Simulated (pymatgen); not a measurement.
# CrO₂: X-ray and neutron lines compared

CrO₂ in the trigonal space group R3m, with a = 5.888 Å and c = 14.075 Å (computed by DFT). Both patterns were computed from this one structure by kinematic theory, for Cu Kα radiation (1.5418 Å) and neutrons of 1.225 Å (nuclear scattering alone). The axis d doesn’t depend on the wavelength, so lines of the same planes stand at the same place.

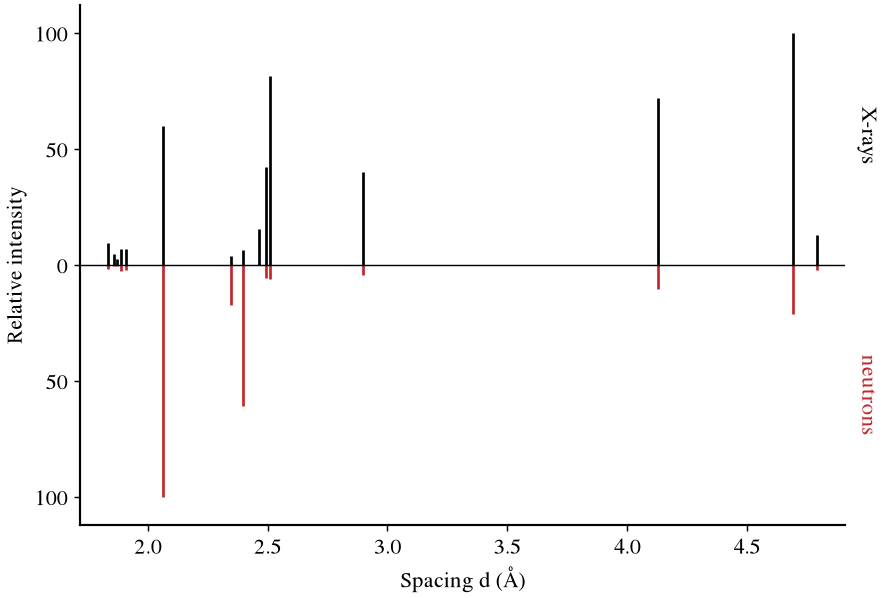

In the range that both cover, (003) (d = 4.692 Å) is the strongest line with X-rays and (024) (d = 2.064 Å) with neutrons. (202) goes from 6 % with X-rays to 61 % with neutrons. (003) goes from 100 % with X-rays to 21 % with neutrons. X-rays scatter from electrons, so Cr with 24 of them outweighs O with 8, and the atoms' scattering falls off towards small d. Neutrons scatter from nuclei, without such a fall-off, and with scattering lengths that have nothing to do with the number of electrons: 3.6 fm for Cr and 5.8 fm for O. Both patterns are scaled to their strongest line in the range shown; lines under about 0.5 % are missing. The run says nothing on whether this crystal structure is the stable one.

What the underlying runs cost (pymatgen, CrO2), all on 1 thread of Intel Xeon 6975P-C (Granite Rapids), shared host:

| run | wall time |
| --- | --- |
| X-ray powder pattern | 1.2 s |
| neutron powder pattern | 1.3 s |
